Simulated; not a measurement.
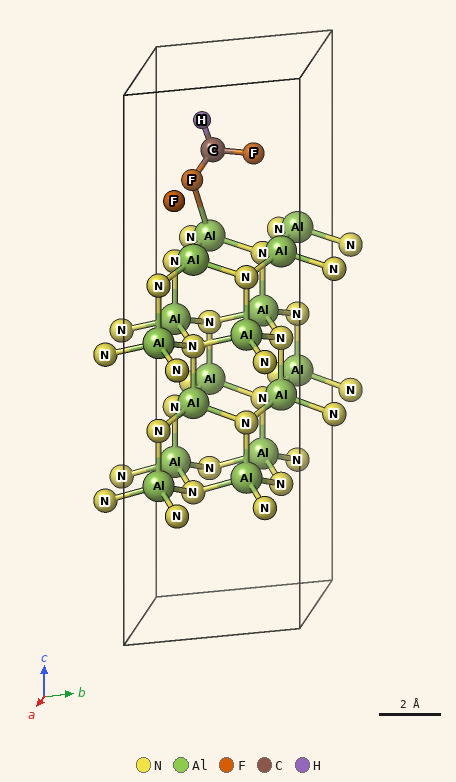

Figure 1. The structure as given in the input (ball-and-stick view of the cell of the calculation, with the vacuum cut short, seen slightly off an axis; bonded neighbours outside the cell are drawn too). An atom can appear more than once, as a periodic image.

**Al16HCN16F3: geometry relaxation (part 1 of 4)**

The run: geometry relaxation of Al16HCN16F3 (slab, 37 atoms in the cell). Method and program: DFT PBE+D3(BJ), scalar-relativistic, plane waves, PAW, no spin polarisation.

The structure derives from an entry of the Crystallography Open Database. The input holds or restrains some coordinates. Forces given for the steps count only the free coordinates. It belongs to a series of runs on one base structure; here: 1 CHF3 a cell, tilted, over a bridge N-Al site.

### Input
```yaml
crystal:
  lattice:
    - [6.2188310357, 0.0, 0.0]
    - [-3.1094155179, 5.3856656588, 0.0]
    - [0.0, 0.0, 27.9041460798]
  atoms:
    - { symbol: "N", position: [0.1666666667, 0.3333333333, 0.2866957468] }
    - { symbol: "N", position: [0.1666666667, 0.8333333333, 0.2866957468] }
    - { symbol: "N", position: [0.6666666667, 0.3333333333, 0.2866957468] }
    - { symbol: "N", position: [0.6666666667, 0.8333333333, 0.2866957468] }
    - { symbol: Al, position: [0.3333333333, 0.1666666667, 0.3077703654] }
    - { symbol: Al, position: [0.3333333333, 0.6666666667, 0.3077703654] }
    - { symbol: Al, position: [0.8333333333, 0.1666666667, 0.3077703654] }
    - { symbol: Al, position: [0.8333333333, 0.6666666667, 0.3077703654] }
    - { symbol: "N", position: [0.3333333333, 0.1666666667, 0.3759080193] }
    - { symbol: "N", position: [0.3333333333, 0.6666666667, 0.3759080193] }
    - { symbol: "N", position: [0.8333333333, 0.1666666667, 0.3759080193] }
    - { symbol: "N", position: [0.8333333333, 0.6666666667, 0.3759080193] }
    - { symbol: Al, position: [0.1666666667, 0.3333333333, 0.3969826378] }
    - { symbol: Al, position: [0.1666666667, 0.8333333333, 0.3969826378] }
    - { symbol: Al, position: [0.6666666667, 0.3333333333, 0.3969826378] }
    - { symbol: Al, position: [0.6666666667, 0.8333333333, 0.3969826378] }
    - { symbol: "N", position: [0.1666666667, 0.3333333333, 0.4670334556] }
    - { symbol: "N", position: [0.1666666667, 0.8333333333, 0.4670334556] }
    - { symbol: "N", position: [0.6666666667, 0.3333333333, 0.4670334556] }
    - { symbol: "N", position: [0.6666666667, 0.8333333333, 0.4670334556] }
    - { symbol: Al, position: [0.3333333333, 0.1666666667, 0.4844181594] }
    - { symbol: Al, position: [0.3333333333, 0.6666666667, 0.4844181594] }
    - { symbol: Al, position: [0.8333333333, 0.1666666667, 0.4844181594] }
    - { symbol: Al, position: [0.8333333333, 0.6666666667, 0.4844181594] }
    - { symbol: "N", position: [0.3333333333, 0.1666666667, 0.5553900878] }
    - { symbol: "N", position: [0.3333333333, 0.6666666667, 0.5553900878] }
    - { symbol: "N", position: [0.8333333333, 0.1666666667, 0.5553900878] }
    - { symbol: "N", position: [0.8333333333, 0.6666666667, 0.5553900878] }
    - { symbol: Al, position: [0.1666666667, 0.3333333333, 0.5739077397] }
    - { symbol: Al, position: [0.1666666667, 0.8333333333, 0.5739077397] }
    - { symbol: Al, position: [0.6666666667, 0.3333333333, 0.5739077397] }
    - { symbol: Al, position: [0.6666666667, 0.8333333333, 0.5739077397] }
    - { symbol: F, position: [-0.0990806928, 0.2678973996, 0.661733398] }
    - { symbol: C, position: [0.1390236648, 0.3476267563, 0.6779388751] }
    - { symbol: F, position: [0.2755374744, 0.6038145044, 0.6762832072] }
    - { symbol: F, position: [0.25, 0.25, 0.6491653732] }
    - { symbol: H, position: [0.13146612, 0.2843156791, 0.715388507] }
basis:
  ecutwfc: 420
kpoints:
  mp_grid: { grid: [3, 3, 1] }
hamiltonian:
  xc: pbe
  dispersion: d3bj
scf:
  occupations: { method: gaussian, width: 0.05 }
output:
  forces: true
  eigenvalues: true
  write_density: true
  write_potential: true
  elf: true
  volumetric_format: npy
relax:
  adjacent_minimum: "off"
  f_tol: 0.04
  max_steps: 100
  constraints: [{ sites: [0, 1, 2, 3, 4, 5, 6, 7, 8, 9, 10, 11, 12, 13, 14, 15] }]
efield:
  axis: 3
  dipole_correction: true
  ramp_width: 0.04
```

Command:
```bash
dft run input.yaml --threads 4 --pin off --max-ram 10240MiB --backend cpu --events-out ev --progress --plain --runs-dir out
```

### What the program printed
```
Engine: dft, aarch64-unknown-linux-gnu
Pseudopotentials: kind: paw
Pseudopotential: N, paw, valence charge 5, recommended cutoff 420 eV (normal), N.paw
Pseudopotential: Al, paw, valence charge 3, recommended cutoff 420 eV (normal), Al.paw
Pseudopotential: F, paw, valence charge 7, recommended cutoff 420 eV (normal), F.paw
Pseudopotential: C, paw, valence charge 4, recommended cutoff 420 eV (normal), C.paw
Pseudopotential: H, paw, valence charge 1, recommended cutoff 420 eV (normal), H.paw
Functional definition: PBE
  parameter kappa = 0.804
  parameter beta = 0.06672455060314922
  exchange = pbe_x(kappa = kappa, mu = beta*pi^2/3)
  correlation = pbe_c(beta = beta)
Crystal: 37 atoms, lattice volume = 934.581 Å³
Basis set: ecut = 420 eV, 18267 PW (Γ), exchange–correlation on 90×90×384 points (8 copies of the dense FFT grid, shifted against one another)
Bands: 114, of which v1, the nominal top of the filled ones, is band 77 counted from 1 (76 counted from 0)
Symmetry: 1 space group operations
Space group: P1 (ITA 1), of the structure as read, at distance tolerance 9.8e-5 Å
k-points: 5 of 9 (time reversal used)
Non-local potential: N, projectors of the file, l = 0: 2, l = 1: 2, l = 2: 1
Non-local potential: Al, projectors of the file, l = 0: 2, l = 1: 2, l = 2: 1
Non-local potential: F, projectors of the file, l = 0: 2, l = 1: 2, l = 2: 1
Non-local potential: C, projectors of the file, l = 0: 2, l = 1: 2, l = 2: 1
Non-local potential: H, projectors of the file, l = 0: 2, l = 1: 1
PAW form: soft (Blöchl's): semilocal exchange-correlation on the pseudo side does not see the compensation charge
PAW one-centre angular grid: N, 110 points (default); XC on 64 Gauss nodes
PAW one-centre angular grid: Al, 110 points (default); XC on 64 Gauss nodes
PAW one-centre angular grid: F, 110 points (default); XC on 64 Gauss nodes
PAW one-centre angular grid: C, 110 points (default); XC on 64 Gauss nodes
PAW one-centre angular grid: H, 110 points (default); XC on 64 Gauss nodes
Initial density: superposition of atomic densities (neutral atoms: chi_scale 0, normalization atom), corrected by the library's trained network
Initial wavefunctions: pseudopotential atomic-orbital guess
Functional: x = pbe(κ = 0.804, μ = 0.2195149727645171), c = pbe(β = 0.06672455060314922)
SCF iter   1: F=—  HF=-17470.677690 eV  |F-HF|=—  |Δ(HF+E_count)|=         —  Δρ=1.63e-2  dr2=5.07e1  ethr=1.77e-3  p=0.579 e·Å  D=1.12e-1 V/Å  ΔV_dip=-3.13 eV  dr2_dipole=3.04e1  V_vac-E_F(+/−)=4.14/7.27 eV  ⟨swp⟩=7.8  Hψ=3126  notcnv=0  defer=109
efield: sawtooth ramp at fractional position 0.9810 (placed from the atoms, in the widest stretch of the axis that holds none; the zero of the levels goes with the place), width 0.0400; the density the first Hamiltonian is built on has a dipole p = 0.579 e·Å; the dipole correction subtracts the counter field D = 1.12e-1 V/Å, which shifts the + side's vacuum level by -3.13 eV against the − side's; the planar-averaged density in the ramp window peaks in size at 8.0e-6 e/Å³
preconditioner: auto → LDOS  [insulator: Δε(μ)=0.168 eV  Ē_g=12.078 eV  σ=0.050 eV  W_gap=0.51  n_scr=106 (ndim 8)  ℏωp=14.8 eV  f_vac=0.532  D(μ)=5.36/eV (n_scr^D=8)  ε∞_Penn≈2.5  β→1.0]
SCF iter   2: F=—  HF=-17478.164955 eV  |F-HF|=—  |Δ(HF+E_count)|=    7.49e0  Δρ=5.81e-2  dr2=7.64e2  ethr=1.77e-3  p=1.603 e·Å  D=3.10e-1 V/Å  ΔV_dip=-8.66 eV  dr2_dipole=6.06e2  V_vac-E_F(+/−)=-0.70/7.96 eV  ⟨swp⟩=4.8  Hψ=1173  notcnv=0  defer=143  recentre
SCF iter   3: F=—  HF=-17469.933568 eV  |F-HF|=—  |Δ(HF+E_count)|=    8.23e0  Δρ=6.04e-3  dr2=5.10e0  ethr=1.77e-3  p=0.727 e·Å  D=1.41e-1 V/Å  ΔV_dip=-3.93 eV  dr2_dipole=3.52e0  V_vac-E_F(+/−)=3.51/7.43 eV  ⟨swp⟩=3.2  Hψ=1064  notcnv=0  defer=137
SCF iter   4: F=—  HF=-17470.029118 eV  |F-HF|=—  |Δ(HF+E_count)|=   9.55e-2  Δρ=1.11e-2  dr2=2.25e1  ethr=1.77e-3  p=0.624 e·Å  D=1.21e-1 V/Å  ΔV_dip=-3.37 eV  dr2_dipole=1.43e1  V_vac-E_F(+/−)=4.06/7.43 eV  ⟨swp⟩=2.0  Hψ=667  notcnv=0  defer=141  recentre
SCF iter   5: F=—  HF=-17469.793312 eV  |F-HF|=—  |Δ(HF+E_count)|=   2.36e-1  Δρ=5.32e-3  dr2=3.89e0  ethr=1.77e-3  p=0.770 e·Å  D=1.49e-1 V/Å  ΔV_dip=-4.16 eV  dr2_dipole=2.74e0  V_vac-E_F(+/−)=3.29/7.45 eV  ⟨swp⟩=2.0  Hψ=424  notcnv=0  defer=141
SCF iter   6: F=—  HF=-17469.690155 eV  |F-HF|=—  |Δ(HF+E_count)|=   1.03e-1  Δρ=5.10e-3  dr2=1.73e0  ethr=1.77e-3  p=0.844 e·Å  D=1.63e-1 V/Å  ΔV_dip=-4.56 eV  dr2_dipole=3.20e-1  V_vac-E_F(+/−)=2.96/7.52 eV  ⟨swp⟩=1.2  Hψ=661  notcnv=0  defer=144
SCF iter   7: F=—  HF=-17469.738406 eV  |F-HF|=—  |Δ(HF+E_count)|=   4.83e-2  Δρ=5.65e-3  dr2=4.54e0  ethr=1.12e-3  p=0.761 e·Å  D=1.47e-1 V/Å  ΔV_dip=-4.11 eV  dr2_dipole=3.19e0  V_vac-E_F(+/−)=3.39/7.50 eV  ⟨swp⟩=2.4  Hψ=541  notcnv=0  defer=147  recentre
SCF iter   8: F=—  HF=-17469.707003 eV  |F-HF|=—  |Δ(HF+E_count)|=   3.14e-2  Δρ=5.53e-3  dr2=4.51e0  ethr=1.12e-3  p=0.825 e·Å  D=1.60e-1 V/Å  ΔV_dip=-4.46 eV  dr2_dipole=3.06e0  V_vac-E_F(+/−)=3.04/7.50 eV  ⟨swp⟩=2.0  Hψ=931  notcnv=0  defer=154
SCF iter   9: F=—  HF=-17469.715486 eV  |F-HF|=—  |Δ(HF+E_count)|=   8.48e-3  Δρ=6.00e-3  dr2=4.80e0  ethr=1.12e-3  p=0.929 e·Å  D=1.80e-1 V/Å  ΔV_dip=-5.02 eV  dr2_dipole=2.96e0  V_vac-E_F(+/−)=2.50/7.52 eV  ⟨swp⟩=2.0  Hψ=424  notcnv=0  defer=154
SCF iter  10: F=—  HF=-17469.738716 eV  |F-HF|=—  |Δ(HF+E_count)|=   2.32e-2  Δρ=6.76e-3  dr2=5.18e0  ethr=1.12e-3  p=1.058 e·Å  D=2.05e-1 V/Å  ΔV_dip=-5.72 eV  dr2_dipole=2.74e0  V_vac-E_F(+/−)=1.83/7.54 eV  ⟨swp⟩=2.0  Hψ=681  notcnv=0  defer=156
SCF iter  11: F=—  HF=-17469.632372 eV  |F-HF|=—  |Δ(HF+E_count)|=   1.06e-1  Δρ=6.19e-3  dr2=4.69e0  ethr=1.12e-3  p=1.081 e·Å  D=2.09e-1 V/Å  ΔV_dip=-5.84 eV  dr2_dipole=2.53e0  V_vac-E_F(+/−)=1.71/7.55 eV  ⟨swp⟩=2.0  Hψ=472  notcnv=0  defer=156
SCF iter  12: F=—  HF=-17469.726250 eV  |F-HF|=—  |Δ(HF+E_count)|=   9.39e-2  Δρ=6.47e-3  dr2=5.05e0  ethr=1.12e-3  p=1.032 e·Å  D=2.00e-1 V/Å  ΔV_dip=-5.58 eV  dr2_dipole=2.76e0  V_vac-E_F(+/−)=1.96/7.54 eV  ⟨swp⟩=1.6  Hψ=416  notcnv=0  defer=156
SCF iter  13: F=—  HF=-17469.780304 eV  |F-HF|=—  |Δ(HF+E_count)|=   5.41e-2  Δρ=6.97e-3  dr2=6.17e0  ethr=1.12e-3  p=1.027 e·Å  D=1.99e-1 V/Å  ΔV_dip=-5.55 eV  dr2_dipole=3.36e0  V_vac-E_F(+/−)=1.98/7.53 eV  ⟨swp⟩=1.2  Hψ=611  notcnv=0  defer=156
SCF iter  14: F=—  HF=-17469.755190 eV  |F-HF|=—  |Δ(HF+E_count)|=   2.51e-2  Δρ=6.59e-3  dr2=5.36e0  ethr=1.12e-3  p=1.037 e·Å  D=2.01e-1 V/Å  ΔV_dip=-5.60 eV  dr2_dipole=2.90e0  V_vac-E_F(+/−)=1.93/7.53 eV  ⟨swp⟩=1.0  Hψ=463  notcnv=0  defer=156
SCF iter  15: F=—  HF=-17469.818009 eV  |F-HF|=—  |Δ(HF+E_count)|=   6.28e-2  Δρ=8.98e-3  dr2=1.07e1  ethr=1.12e-3  p=1.016 e·Å  D=1.97e-1 V/Å  ΔV_dip=-5.49 eV  dr2_dipole=5.83e0  V_vac-E_F(+/−)=2.04/7.53 eV  ⟨swp⟩=1.4  Hψ=415  notcnv=0  defer=156
SCF iter  16: F=—  HF=-17469.599817 eV  |F-HF|=—  |Δ(HF+E_count)|=   2.18e-1  Δρ=5.93e-3  dr2=4.08e0  ethr=1.12e-3  p=1.081 e·Å  D=2.09e-1 V/Å  ΔV_dip=-5.84 eV  dr2_dipole=2.22e0  V_vac-E_F(+/−)=1.70/7.54 eV  ⟨swp⟩=1.0  Hψ=413  notcnv=0  defer=156
SCF iter  17: F=—  HF=-17469.689660 eV  |F-HF|=—  |Δ(HF+E_count)|=   8.98e-2  Δρ=8.70e-3  dr2=1.43e1  ethr=1.12e-3  p=1.128 e·Å  D=2.18e-1 V/Å  ΔV_dip=-6.10 eV  dr2_dipole=7.46e0  V_vac-E_F(+/−)=1.50/7.60 eV  ⟨swp⟩=2.0  Hψ=668  notcnv=0  defer=155  recentre
SCF iter  18: F=—  HF=-17469.830840 eV  |F-HF|=—  |Δ(HF+E_count)|=   1.41e-1  Δρ=1.01e-2  dr2=1.46e1  ethr=1.12e-3  p=1.025 e·Å  D=1.98e-1 V/Å  ΔV_dip=-5.54 eV  dr2_dipole=7.94e0  V_vac-E_F(+/−)=2.00/7.54 eV  ⟨swp⟩=2.0  Hψ=458  notcnv=0  defer=155
SCF iter  19: F=—  HF=-17469.805123 eV  |F-HF|=—  |Δ(HF+E_count)|=   2.57e-2  Δρ=7.89e-3  dr2=9.45e0  ethr=1.12e-3  p=1.023 e·Å  D=1.98e-1 V/Å  ΔV_dip=-5.53 eV  dr2_dipole=5.13e0  V_vac-E_F(+/−)=2.06/7.59 eV  ⟨swp⟩=2.0  Hψ=668  notcnv=0  defer=155
SCF iter  20: F=—  HF=-17469.715015 eV  |F-HF|=—  |Δ(HF+E_count)|=   9.01e-2  Δρ=5.93e-3  dr2=5.21e0  ethr=1.12e-3  p=1.046 e·Å  D=2.03e-1 V/Å  ΔV_dip=-5.65 eV  dr2_dipole=2.82e0  V_vac-E_F(+/−)=1.96/7.61 eV  ⟨swp⟩=1.0  Hψ=413  notcnv=0  defer=155
SCF iter  21: F=—  HF=-17469.737809 eV  |F-HF|=—  |Δ(HF+E_count)|=   2.28e-2  Δρ=6.02e-3  dr2=5.25e0  ethr=1.12e-3  p=1.041 e·Å  D=2.01e-1 V/Å  ΔV_dip=-5.62 eV  dr2_dipole=2.86e0  V_vac-E_F(+/−)=2.00/7.62 eV  ⟨swp⟩=2.0  Hψ=419  notcnv=0  defer=155
SCF iter  22: F=—  HF=-17469.723126 eV  |F-HF|=—  |Δ(HF+E_count)|=   1.47e-2  Δρ=5.91e-3  dr2=5.15e0  ethr=1.12e-3  p=1.038 e·Å  D=2.01e-1 V/Å  ΔV_dip=-5.61 eV  dr2_dipole=2.83e0  V_vac-E_F(+/−)=2.03/7.64 eV  ⟨swp⟩=2.0  Hψ=418  notcnv=0  defer=155
SCF iter  23: F=—  HF=-17469.728028 eV  |F-HF|=—  |Δ(HF+E_count)|=   4.90e-3  Δρ=5.75e-3  dr2=5.14e0  ethr=1.12e-3  p=1.034 e·Å  D=2.00e-1 V/Å  ΔV_dip=-5.59 eV  dr2_dipole=2.83e0  V_vac-E_F(+/−)=2.06/7.64 eV  ⟨swp⟩=1.2  Hψ=612  notcnv=0  defer=155
SCF iter  24: F=—  HF=-17469.628495 eV  |F-HF|=—  |Δ(HF+E_count)|=   9.95e-2  Δρ=5.48e-3  dr2=4.69e0  ethr=1.12e-3  p=1.059 e·Å  D=2.05e-1 V/Å  ΔV_dip=-5.72 eV  dr2_dipole=2.58e0  V_vac-E_F(+/−)=1.93/7.65 eV  ⟨swp⟩=1.6  Hψ=466  notcnv=0  defer=155
SCF iter  25: F=—  HF=-17469.569962 eV  |F-HF|=—  |Δ(HF+E_count)|=   5.85e-2  Δρ=3.33e-3  dr2=1.60e0  ethr=1.12e-3  p=1.081 e·Å  D=2.09e-1 V/Å  ΔV_dip=-5.84 eV  dr2_dipole=8.92e-1  V_vac-E_F(+/−)=1.83/7.67 eV  ⟨swp⟩=1.4  Hψ=462  notcnv=0  defer=155
SCF iter  26: F=—  HF=-17469.592775 eV  |F-HF|=—  |Δ(HF+E_count)|=   2.28e-2  Δρ=3.46e-3  dr2=1.61e0  ethr=1.04e-3  p=1.115 e·Å  D=2.16e-1 V/Å  ΔV_dip=-6.03 eV  dr2_dipole=8.21e-1  V_vac-E_F(+/−)=1.68/7.70 eV  ⟨swp⟩=1.0  Hψ=563  notcnv=0  defer=155
SCF iter  27: F=—  HF=-17469.569440 eV  |F-HF|=—  |Δ(HF+E_count)|=   2.33e-2  Δρ=2.79e-3  dr2=1.04e0  ethr=1.04e-3  p=1.107 e·Å  D=2.14e-1 V/Å  ΔV_dip=-5.98 eV  dr2_dipole=5.31e-1  V_vac-E_F(+/−)=1.72/7.70 eV  ⟨swp⟩=1.4  Hψ=473  notcnv=0  defer=150
SCF iter  28: F=—  HF=-17469.558448 eV  |F-HF|=—  |Δ(HF+E_count)|=   1.10e-2  Δρ=9.31e-4  dr2=8.15e-2  ethr=6.75e-4  p=1.101 e·Å  D=2.13e-1 V/Å  ΔV_dip=-5.95 eV  dr2_dipole=3.42e-2  V_vac-E_F(+/−)=1.74/7.69 eV  ⟨swp⟩=1.0  Hψ=465  notcnv=0  defer=152
SCF iter  29: F=—  HF=-17469.561004 eV  |F-HF|=—  |Δ(HF+E_count)|=   2.56e-3  Δρ=1.50e-3  dr2=3.47e-1  ethr=5.29e-5  p=1.122 e·Å  D=2.17e-1 V/Å  ΔV_dip=-6.06 eV  dr2_dipole=1.86e-1  V_vac-E_F(+/−)=1.64/7.70 eV  ⟨swp⟩=2.8  Hψ=469  notcnv=0  defer=152
SCF iter  30: F=—  HF=-17469.567334 eV  |F-HF|=—  |Δ(HF+E_count)|=   6.33e-3  Δρ=3.06e-3  dr2=1.39e0  ethr=5.29e-5  p=1.108 e·Å  D=2.14e-1 V/Å  ΔV_dip=-5.99 eV  dr2_dipole=7.56e-1  V_vac-E_F(+/−)=1.69/7.67 eV  ⟨swp⟩=2.0  Hψ=428  notcnv=0  defer=152  recentre
SCF iter  31: F=—  HF=-17469.561681 eV  |F-HF|=—  |Δ(HF+E_count)|=   5.65e-3  Δρ=1.44e-3  dr2=3.35e-1  ethr=5.29e-5  p=1.125 e·Å  D=2.18e-1 V/Å  ΔV_dip=-6.08 eV  dr2_dipole=1.83e-1  V_vac-E_F(+/−)=1.61/7.69 eV  ⟨swp⟩=1.2  Hψ=419  notcnv=0  defer=152
SCF iter  32: F=—  HF=-17469.559938 eV  |F-HF|=—  |Δ(HF+E_count)|=   1.74e-3  Δρ=6.96e-4  dr2=7.69e-2  ethr=5.29e-5  p=1.120 e·Å  D=2.17e-1 V/Å  ΔV_dip=-6.05 eV  dr2_dipole=4.18e-2  V_vac-E_F(+/−)=1.63/7.68 eV  ⟨swp⟩=2.6  Hψ=604  notcnv=0  defer=142
SCF iter  33: F=—  HF=-17469.559544 eV  |F-HF|=—  |Δ(HF+E_count)|=   3.94e-4  Δρ=3.82e-4  dr2=2.39e-2  ethr=4.99e-5  p=1.119 e·Å  D=2.17e-1 V/Å  ΔV_dip=-6.05 eV  dr2_dipole=1.30e-2  V_vac-E_F(+/−)=1.63/7.68 eV  ⟨swp⟩=1.4  Hψ=430  notcnv=0  defer=142
SCF iter  34: F=—  HF=-17469.558330 eV  |F-HF|=—  |Δ(HF+E_count)|=   1.21e-3  Δρ=2.91e-4  dr2=1.27e-2  ethr=1.55e-5  p=1.116 e·Å  D=2.16e-1 V/Å  ΔV_dip=-6.03 eV  dr2_dipole=6.88e-3  V_vac-E_F(+/−)=1.64/7.67 eV  ⟨swp⟩=1.2  Hψ=557  notcnv=0  defer=142
SCF iter  35: F=—  HF=-17469.558271 eV  |F-HF|=—  |Δ(HF+E_count)|=   5.87e-5  Δρ=9.84e-5  dr2=1.44e-3  ethr=8.23e-6  p=1.117 e·Å  D=2.16e-1 V/Å  ΔV_dip=-6.03 eV  dr2_dipole=7.83e-4  V_vac-E_F(+/−)=1.64/7.67 eV  ⟨swp⟩=1.0  Hψ=428  notcnv=0  defer=142
SCF iter  36: F=-17469.558262 eV  HF=-17469.558262 eV  |F-HF|=1.11e-7  |Δ(HF+E_count)|=   8.48e-6  Δρ=2.06e-5  dr2=4.91e-6  ethr=2.60e-8  p=1.117 e·Å  D=2.16e-1 V/Å  ΔV_dip=-6.04 eV  dr2_dipole=1.23e-7  V_vac-E_F(+/−)=1.64/7.67 eV  ⟨swp⟩=38.4  Hψ=8389  notcnv=0
SCF 1 converged in 36 iterations: F = -17469.558262 eV  dr2 = 4.91e-6
  greatest PAW one-centre occupation: 0.937 electrons in one spin orbital (limit 2), on the F atom at site 35 (counted from 0), in its partial waves of l = 0
relax step   1: F+E_penalty+E_count = -17469.55826229 eV  Δ(F+E_penalty+E_count) = +0.000e0 eV  max|allowed force component| = 1.883e0 eV/Å  Δτ_max = 0.0000 Å  (36 SCF iters, dr2 threshold 4.00e-5 eV, accepted)
Initial density: handed on by an earlier stage of this run
Initial wavefunctions: those handed on with the density
iter 1 solved again at ethr=9.85e-4 eV; its pass at ethr=3.10e-3 eV (dr2=1.52e0 eV) is discarded
```

Cost: a run of the PBE+D3(BJ) relaxation behind this (37 atoms in its input) needed 16 min (wall time) on 4 threads of Arm Neoverse V1, with a peak memory of 2.5 GiB. The host was shared, and the program was a development build.
